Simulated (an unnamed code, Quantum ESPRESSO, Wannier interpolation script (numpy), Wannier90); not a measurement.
# Berry curvature and Hall response of Ni

Aim: the intrinsic anomalous Hall and Nernst conductivities of Ni, and how far they are converged.

Calculated with the unnamed code; PBE, plane waves, spinors with spin–orbit coupling; Wannier interpolation.

**What experiment says.** Anomalous Hall conductivity: -646 S/cm (counted along the magnetisation); bulk nickel, as quoted in X. Wang, D. Vanderbilt, J. R. Yates and I. Souza, arXiv:0708.0858 (2007), Table II.

**1. The structure**

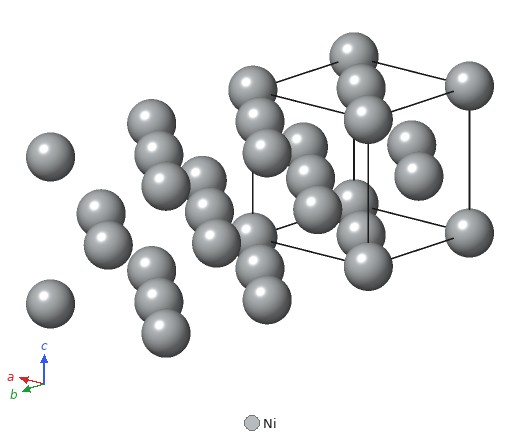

The starting structure, seen from a free direction (nickel light grey). 1×3×1 cells are drawn. This picture shows the conventional cell, with its axes. Some periodic images of atoms are drawn too.

Coordinates:

```cif
data_structure
_symmetry_space_group_name_H-M 'P 1'
_symmetry_Int_Tables_number 1
_cell_length_a 2.4918
_cell_length_b 2.4918
_cell_length_c 2.4918
_cell_angle_alpha 60.000
_cell_angle_beta 60.000
_cell_angle_gamma 60.000
_cell_volume 10.94
loop_
_atom_site_label
_atom_site_type_symbol
_atom_site_fract_x
_atom_site_fract_y
_atom_site_fract_z
_atom_site_occupancy
Ni1 Ni 0.00000 0.00000 0.00000 1
```

The cell is taken from the Crystallography Open Database. 

**2. SCF on spinors**

Without spin–orbit coupling the anomalous Hall conductivity of a collinear magnet vanishes, so the run uses two-component states. It also sets the energy scale for the windows of the Wannier step. With the coupling on, the direction of the moments lowers the symmetry and decides which components may be finite. A path through the zone is solved too, as a test for the model.

Starting order: parallel moments, majority spin along (0.00, 0.00, 1.00).

input.yaml

```yaml
crystal:
  lattice:
    - [0.0, 1.761935, 1.761935]
    - [1.761935, 0.0, 1.761935]
    - [1.761935, 1.761935, 0.0]
  atoms:
    - { symbol: Ni, position: [0.0, 0.0, 0.0], spin: 1.0, spin_axis: [0.0, 0.0, 1.0] }
kpoints:
  mp_grid: { grid: [10, 10, 10] }
  band_path:
    path:
      - [0.0, 0.0, 0.0]
      - [0.5, 0.0, 0.5]
      - [0.625, 0.25, 0.625]
      - [0.375, 0.375, 0.75]
      - [0.0, 0.0, 0.0]
      - [0.5, 0.5, 0.5]
    npoints: 15
scf:
  occupations: { method: fermi_dirac, width: 0.05 }
  n_extra_bands: 10
  max_iter: 120
hamiltonian:
  xc: pbe
  pseudopotentials: { kind: nc_fr }
magnetization:
  noncollinear: true
  spin_orbit: true
basis:
  ecutwfc: 1070.0
output:
  write_bands: true
  eigenvalues: true
checkpoint:
  write: ck
```

On the command line:

```bash
dft run input.yaml --threads 2 --pin off --max-ram 6144MiB --backend cpu --events-out ev --progress --plain --runs-dir out
```

Numbers of over 12 decimals in the logs are rounded to 6 here.

Output:

```text
Warning: basis.ecutwfc = 1070 eV is below the records' recommended 1333.357926 eV, and the density's cutoff is lower with it unless basis.ecutrho_ratio is high enough to keep the records' density cutoff: compare with a run at a higher cutoff
scf.n_extra_bands = 10 over 18 filled bands (N_el = 18.0): the run solves 28 bands
Engine: dft, aarch64-unknown-linux-gnu
Pseudopotentials: kind: nc_fr
Pseudopotential: Ni, nc_fr, valence charge 18, recommended cutoff 1333.357926 eV (normal), Ni.nc_fr.paw (PseudoDojo's, or run here from an input of PseudoDojo's: the run reads no file of this project's for it)
Functional definition: PBE
  parameter kappa = 0.804
  parameter beta = 0.066725
  exchange = pbe_x(kappa = kappa, mu = beta*pi^2/3)
  correlation = pbe_c(beta = beta)
Crystal: 1 atoms, lattice volume = 10.940 Å³
Basis set: ecut = 1070 eV, 893 PW (Γ)
Bands: 28, of which v1, the nominal top of the filled ones, is band 18 counted from 1 (17 counted from 0)
Symmetry: 8 space group operations + 8 with time reversal
Magnetic group: BNS 139.537 (UNI 1197), of the structure as read, at distance tolerance 2.2e-5 Å
k-points: 102 of 1000 (time reversal used)
Projection manifold: j_resolved (fully-relativistic pseudo-atomic orbitals)
Non-local potential: Ni, projectors of the file, l = 0: 2, l = 1: 4, l = 2: 4
Initial density: superposition of atomic densities (chi_scale 0.1, normalization cell)
Starting moments: Σ|m| = 1 μB on 1 of 1 site
Initial wavefunctions: pseudopotential atomic-orbital guess
Functional: x = pbe(κ = 0.804, μ = 0.219515), c = pbe(β = 0.066725)
iter 1 solved again at ethr=2.48e-4 eV; its pass at ethr=3.10e-3 eV (dr2=4.46e-2 eV) is discarded
SCF iter   1: F=—  HF=-4565.065562 eV  |F-HF|=—  |Δ(HF+E_count)|=         —  Δρ=8.85e-2  dr2=4.39e-2  dr2_m=1.96e-1  ethr=2.48e-4  |M|=7.27e-1 ∫|m|=7.61e-1 μB  |m|>n=0.0e0 m-floor=0.0e0 τ_xc=0.0e0 mc-row=0.0e0  β_m=0.30  ⟨swp⟩=2.4  Hψ=19820  notcnv=0
preconditioner: auto → none  [metal: Δε(μ)=0.010 eV  Ē_g=16.818 eV  σ=0.050 eV  W_gap=0.05  n_scr=0 (ndim 8)  ℏωp=35.5 eV  f_vac=0.000  D(μ)=1.75/eV (n_scr^D=26)]
SCF iter   2: F=—  HF=-4565.072874 eV  |F-HF|=—  |Δ(HF+E_count)|=   7.31e-3  Δρ=6.31e-2  dr2=1.29e-2  dr2_m=9.98e-2  ethr=2.44e-4  |M|=7.28e-1 ∫|m|=7.74e-1 μB  |m|>n=0.0e0 m-floor=0.0e0 τ_xc=2.2e-4 mc-row=0.0e0  β_m=0.30  ⟨swp⟩=2.0  Hψ=3731  notcnv=0
SCF iter   3: F=—  HF=-4565.078722 eV  |F-HF|=—  |Δ(HF+E_count)|=   5.85e-3  Δρ=4.51e-2  dr2=3.49e-3  dr2_m=5.10e-2  ethr=7.19e-5  |M|=7.26e-1 ∫|m|=7.81e-1 μB  |m|>n=0.0e0 m-floor=0.0e0 τ_xc=4.0e-4 mc-row=0.0e0  β_m=0.30  ⟨swp⟩=2.0  Hψ=3846  notcnv=0  defer=45
SCF iter   4: F=—  HF=-4565.082909 eV  |F-HF|=—  |Δ(HF+E_count)|=   4.19e-3  Δρ=3.21e-2  dr2=1.05e-4  dr2_m=2.59e-2  ethr=1.94e-5  |M|=7.26e-1 ∫|m|=7.88e-1 μB  |m|>n=0.0e0 m-floor=0.0e0 τ_xc=5.6e-4 mc-row=0.0e0  β_m=1.00  ⟨swp⟩=2.0  Hψ=5408  notcnv=0  defer=47
SCF iter   5: F=—  HF=-4565.089038 eV  |F-HF|=—  |Δ(HF+E_count)|=   6.13e-3  Δρ=5.77e-3  dr2=1.57e-4  dr2_m=8.55e-4  ethr=5.82e-7  |M|=7.22e-1 ∫|m|=8.06e-1 μB  |m|>n=0.0e0 m-floor=0.0e0 τ_xc=6.6e-4 mc-row=0.0e0  β_m=1.00  ⟨swp⟩=2.5  Hψ=5825  notcnv=0  defer=49
SCF iter   6: F=—  HF=-4565.089430 eV  |F-HF|=—  |Δ(HF+E_count)|=   3.91e-4  Δρ=2.30e-3  dr2=3.58e-5  dr2_m=1.48e-4  ethr=5.82e-7  |M|=7.23e-1 ∫|m|=8.14e-1 μB  |m|>n=0.0e0 m-floor=0.0e0 τ_xc=8.6e-4 mc-row=0.0e0  β_m=1.00  ⟨swp⟩=2.1  Hψ=4867  notcnv=0  defer=49
SCF iter   7: F=—  HF=-4565.089489 eV  |F-HF|=—  |Δ(HF+E_count)|=   5.97e-5  Δρ=2.38e-3  dr2=4.51e-5  dr2_m=3.13e-5  ethr=1.99e-7  |M|=7.23e-1 ∫|m|=8.16e-1 μB  |m|>n=0.0e0 m-floor=0.0e0 τ_xc=1.0e-3 mc-row=0.0e0  β_m=1.00  ⟨swp⟩=2.4  Hψ=4050  notcnv=0  defer=49
SCF iter   8: F=—  HF=-4565.089522 eV  |F-HF|=—  |Δ(HF+E_count)|=   3.28e-5  Δρ=4.37e-3  dr2=1.54e-4  dr2_m=1.14e-5  ethr=1.99e-7  |M|=7.24e-1 ∫|m|=8.17e-1 μB  |m|>n=0.0e0 m-floor=0.0e0 τ_xc=1.2e-3 mc-row=0.0e0  β_m=0.30  ⟨swp⟩=1.1  Hψ=2639  notcnv=0  defer=49
Mixer restart at iter 8: flushing history
spin-set hold released at iteration 8 (site moments contracting): the magnetisation degrees of freedom join the quasi-Newton model from the next iteration; the mixer history was flushed
SCF iter   9: F=—  HF=-4565.089505 eV  |F-HF|=—  |Δ(HF+E_count)|=   1.74e-5  Δρ=2.95e-3  dr2=6.88e-5  dr2_m=6.23e-6  ethr=1.99e-7  |M|=7.24e-1 ∫|m|=8.17e-1 μB  |m|>n=0.0e0 m-floor=0.0e0 τ_xc=1.3e-3 mc-row=0.0e0  β_m=0.60  ⟨swp⟩=1.0  Hψ=2626  notcnv=0  defer=49
SCF iter  10: F=—  HF=-4565.089497 eV  |F-HF|=—  |Δ(HF+E_count)|=   7.59e-6  Δρ=6.29e-4  dr2=2.39e-5  dr2_m=7.77e-7  ethr=1.99e-7  |M|=7.24e-1 ∫|m|=8.18e-1 μB  |m|>n=0.0e0 m-floor=0.0e0 τ_xc=1.6e-3 mc-row=0.0e0  β_m=0.45  ⟨swp⟩=2.5  Hψ=3934  notcnv=0  defer=49
SCF iter  11: F=—  HF=-4565.089492 eV  |F-HF|=—  |Δ(HF+E_count)|=   5.45e-6  Δρ=8.41e-5  dr2=1.70e-8  dr2_m=3.61e-7  ethr=5.56e-10  |M|=7.24e-1 ∫|m|=8.18e-1 μB  |m|>n=0.0e0 m-floor=0.0e0 τ_xc=1.6e-3 mc-row=0.0e0  β_m=0.72  ⟨swp⟩=5.7  Hψ=12766  notcnv=0
SCF iter  12: F=—  HF=-4565.089492 eV  |F-HF|=—  |Δ(HF+E_count)|=   1.13e-7  Δρ=3.03e-5  dr2=3.46e-9  dr2_m=4.25e-8  ethr=9.44e-11  |M|=7.24e-1 ∫|m|=8.18e-1 μB  |m|>n=0.0e0 m-floor=0.0e0 τ_xc=1.7e-3 mc-row=0.0e0  β_m=0.86  ⟨swp⟩=3.0  Hψ=6600  notcnv=0
SCF iter  13: F=-4565.089492 eV  HF=-4565.089492 eV  |F-HF|=6.64e-11  |Δ(HF+E_count)|=   1.46e-8  Δρ=2.72e-6  dr2=1.43e-11  dr2_m=1.94e-10  ethr=1.92e-11  |M|=7.24e-1 ∫|m|=8.18e-1 μB  |m|>n=0.0e0 m-floor=0.0e0 τ_xc=1.7e-3 mc-row=0.0e0  ⟨swp⟩=3.2  Hψ=7167  notcnv=0
SCF 1 converged in 13 iterations: F = -4565.089492 eV  dr2 = 1.43e-11
NSCF: frozen V_eff on 76 k-points
SCF converged after 13 iterations
Magnetization: |M| = 0.7236 μB,  M = (-0.0000, -0.0000, +0.7236) μB
Absolute magnetization: 0.8180 μB (∫|m|)
  site 0: m = (-0.0000, -0.0000, +0.7641) μB, |m| = 0.7641 μB  (R = 1.03 Å)
Free energy (F): -4565.089492 eV
Harris-Foulkes:  -4565.089492 eV  (|F-HF|=6.64e-11)
Internal energy: -4565.076596 eV  (E = F + TS)
E sigma→0 (E₀):  -4565.083044 eV
Entropy (-TS):   -0.012896 eV (-12.896 meV/atom)
Fermi energy:    18.504599 eV
--- Per-component energies (eV) ---
  E_band       = -279.662339
  E_kinetic    = 2147.893065
  E_local      = -3646.358718  (includes V_loc(G=0)·N_el)
  E_nonlocal   = -719.950643
  E_hartree    = 1271.248002
  E_xc         = -582.806857
  E_vxc        = -603.742143  (∫ρ·V_xc dr)
  E_ewald      = -3035.101444
  E_smearing   = -0.012896  (= −TS)
  E_closure    = -0.000000  (closes the sum)
  Σ components = -4565.089492   (vs F -4565.089492, Δ=0.00e0)
--- Band table (eV; the first three rows and the last of 102) ---
  k-point 0: bands = [... 14 lower, 16.8228, 16.8600, 17.1504, 17.1661, 17.8614, 17.8661, 41.8138, 41.9906, ... 6 higher]
  k-point 1: bands = [... 14 lower, 16.8575, 16.9335, 17.1196, 17.1459, 17.8243, 17.8399, 40.1952, 40.1966, ... 6 higher]
  k-point 2: bands = [... 14 lower, 16.9442, 17.0571, 17.1065, 17.1618, 17.8401, 17.8911, 35.2391, 35.3599, ... 6 higher]
  k-point 101: bands = [... 14 lower, 17.9289, 18.6072, 18.8655, 18.9770, 20.7722, 20.8333, 27.5688, 27.8548, ... 6 higher]
```

Elapsed: 23 s, on 2 threads of Arm Neoverse V2, shared host; peak memory 0.39 GiB; 45 s of CPU time.

In the SCF lines HF is the Harris–Foulkes energy and dr2 the Hartree energy of the density residual, in eV; the loop may stop once dr2 is under the threshold and the program's other checks hold. Hψ counts applications of the Hamiltonian.

Read from the output:

| Item | Value |
| --- | --- |
| Fermi energy | 18.50 eV |
| magnetization | 0.7236 μB |

Spin moment about the atom, smooth weight 0.5 Å wide by atom:

```tsv
atom	x (μB)	y (μB)	z (μB)	size
Ni1	0.000	0.000	0.737	0.737
```

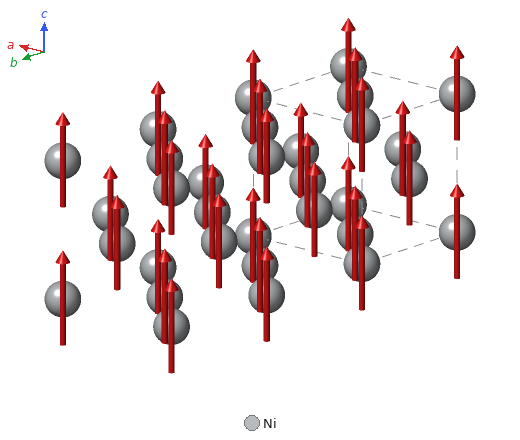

Spin moment about the atom, smooth weight 0.5 Å wide as arrows, the longest 0.737 μB. 1×3×1 conventional cells are drawn. Some periodic images of atoms are drawn too.

The run ends ferromagnetic, in the typed pattern.

The cutoff lies under the one recommended for these potentials, to save time; total energies need not be converged at it.

**3. Wannier functions**

The dense sums are done on a tight-binding model made from this coarse mesh. The frozen window covers the Fermi energy, where the model has to be best; the outer window reaches high to give the trial orbitals states to project on.

Trial orbitals: Ni 4s, Ni 4p and Ni 3d (18 spinor functions). The windows are counted from the Fermi energy of the run before: outer to 48.0 eV above it, frozen to 3.0 eV.

input.yaml, the sections that differ from step 2:

```yaml
kpoints:
  mp_grid: { grid: [10, 10, 10] }
checkpoint:
  read: ck
  post_process_only: true
output:
  wannier:
    kmesh: [7, 7, 7]
    projections:
      - { species: Ni, l: s, shell: 4 }
      - { species: Ni, l: p, shell: 4 }
      - { species: Ni, l: d, shell: 3 }
    seedname: w
    disentanglement:
      window: [9.21, 66.5]
      frozen_window: [9.21, 21.5]
      conv_tol: 1.0e-07
      mix: 1.0
    minimise: true
    conv_tol: 1.0e-05
    max_iter: 1500
    write_tb: true
    ahc: { kmesh: [21, 21, 21], sigma_tolerance_s_per_cm: 10.0 }
# crystal, scf, hamiltonian, magnetization, basis: as in step 2
```

Output:

```text
[...]
Ni: the file doesn't list 4p, so it is added from the neutral free atom
[...]
Crystal: 1 atoms, lattice volume = 10.940 Å³
Basis set: ecut = 1070 eV, 893 PW (Γ)
Bands: 28, of which v1, the nominal top of the filled ones, is band 18 counted from 1 (17 counted from 0)
Symmetry: 8 space group operations + 8 with time reversal
[...]
k-points: 102 of 1000 (time reversal used)
Projection manifold: j_resolved (fully-relativistic pseudo-atomic orbitals)
[...]
Stability of the state it starts from, as read at its close in the noncollinear treatment: not read negative (Ritz values of 1 − χ₀K, real part plus size of imaginary part, from 0.71 to 1.1, by its mixing steps under the symmetry group of the SCF that read it)
Starting moments: Σ|m| = 1 μB on 1 of 1 site; this step starts from the density that it was given
[...]
NSCF: frozen V_eff on 102 k-points
SCF 1: post-processed at a frozen density
[...]
WARN: eigensolver did not converge (k=9): 1 band(s) unlocked after 20 sweeps at ethr=1.14e-12 eV (storage-precision floor; scheduled 1.00e-12 eV) (lowest unlocked band 27, counted from 0; max residual 4.99e-6 eV among the unlocked bands, 4.99e-6 eV over every band; other slots of this pass that fall short are told together in one closing line; warning suppressed until the next SCF loop or pass starts)
the Wannier pass solved 43 of the 343 points of its mesh, and has the states at the others by symmetry: states obtained by the crystal's operations at points that were solved too leave a residual of 9.97e-13 eV (read by the count's bands and the next), within 8.33e-6 eV
[...]
post-processed at a frozen density (a non-self-consistent diagonalisation pass)
Frozen density: held to its close (this run's Kohn–Sham map moves it by 0.996 times the closing residual that it is held to, a close tighter than 2.5e-8 e/Å³ being held as that figure; up to 4 times is held)
Magnetization: |M| = 0.7236 μB,  M = (+0.0000, -0.0000, +0.7236) μB
Absolute magnetization: 0.8180 μB (∫|m|)
  site 0: m = (-0.0000, -0.0000, +0.7641) μB, |m| = 0.7641 μB  (R = 1.03 Å)
Free energy (F): -4565.089492 eV
[...]
Internal energy: -4565.076596 eV  (E = F + TS)
E sigma→0 (E₀):  -4565.083044 eV
Entropy (-TS):   -0.012896 eV (-12.896 meV/atom)
Fermi energy:    18.504599 eV
[...]
--- Band table (eV; the first three rows and the last of 102) ---
  k-point 0: bands = [... 14 lower, 16.8228, 16.8600, 17.1504, 17.1661, 17.8614, 17.8661, 41.8138, 41.9906, ... 6 higher]
  k-point 1: bands = [... 14 lower, 16.8575, 16.9335, 17.1196, 17.1459, 17.8243, 17.8399, 40.1952, 40.1966, ... 6 higher]
  k-point 2: bands = [... 14 lower, 16.9442, 17.0571, 17.1065, 17.1618, 17.8401, 17.8911, 35.2391, 35.3599, ... 6 higher]
  k-point 101: bands = [... 14 lower, 17.9289, 18.6072, 18.8655, 18.9770, 20.7722, 20.8333, 27.5688, 27.8548, ... 6 higher]
Wannier search: line search 1 of at most 1500: gauge-dependent spread (as the search counts it) 6.1226503 Å², largest recent change 2.5e0 Å² and fall left 1.7e-2 Å² against conv_tol 1.0e-5 Å², 0 stops escaped
WARN: <dir> 2524 periodic images of 2524 elements of H(R) lie 4.88e-4 to 1.95e-3 Å beyond their element's nearest image, near the 9.77e-4 Å window within which an element is shared among its images; whether they share it moves the interpolated H(k) by 2.0e-2 eV (Frobenius norm, root mean square over the Brillouin zone); at the model's own mesh points H(k) does not change
```

Wall time 2.7 min (2 threads); peak memory 1 GiB; 5.4 min of CPU time.

Read from the output:

| Quantity | Value |
| --- | --- |
| gauge-invariant spread | 9.517 Å² |
| total spread | 12.21 Å² |
| line searches of the spread | 48 |
| subspace iterations | 41 |
| mean miss of frozen states between mesh points | 0.007136 eV |

w.ahc.toml

```text
mesh = [21, 21, 21]
sigma_tolerance_s_per_cm = 10.0
# the errors of sigma are of its sum over the zone: they say nothing of the Wannier model that is summed
dis_n_iter = 41
dis_converged = true
minimise_n_iter = 48
minimise_converged = true
minimise_end = "settled"
b_vectors_match_mmn = true
fermi_source = "both-meshes"

[[fermi]]
fermi_ev = 18.5112
sigma_source = "wannier-interpolation"
sigma_s_per_cm = [-2.5258, -2.5227, 2579.5688]

[fermi.scan]
fermi_ev = 18.5112
bz_sum = "stratified"
sigma_s_per_cm = [-2.5258, -2.5227, 2579.5688]
sigma_error_s_per_cm = [3.5861, 3.5885, 3.8126]
stratified_sigma_s_per_cm = [-2.5258, -2.5227, 2579.5688]
stratified_standard_error_s_per_cm = [3.5861, 3.5885, 3.8126]
near_crossing_error_s_per_cm = 9.7854
filled_states_min_max = [7, 12]
cells_refined = 3842

[fermi.scan.terms_ang2]
omega_bar = [-0.0000, 0.0000, -0.0008]
d_a = [0.0000, -0.0000, 0.0011]
d_d = [0.0011, 0.0011, -1.1596]
```

The run warns that some states missed the solver's threshold; the test on the path below shows whether that reached the model.

(Part 1 of 3 ends here.)

[Logs and program files are shortened in this print: banners, set-up blocks, solver, clock and traceback lines can be left out without a mark of their own.]

[Logs are printed without paths, hosts, clocks, repeated set-up lines and the standing remarks that a program may print on its own settings, such as how far it seeks lower states.]

[Hosts, paths, dates, database ids (printed as entryN), source tags and the programs' standing remarks are cut or masked in the printed files.]

[Where a cell is said to come from a database of computed structures, the database is the Materials Project.]

[Lattice constants of own cells that a recipe calls measured were typed without a cited source.]

[This study's Quantum ESPRESSO runs used version 7.5.]
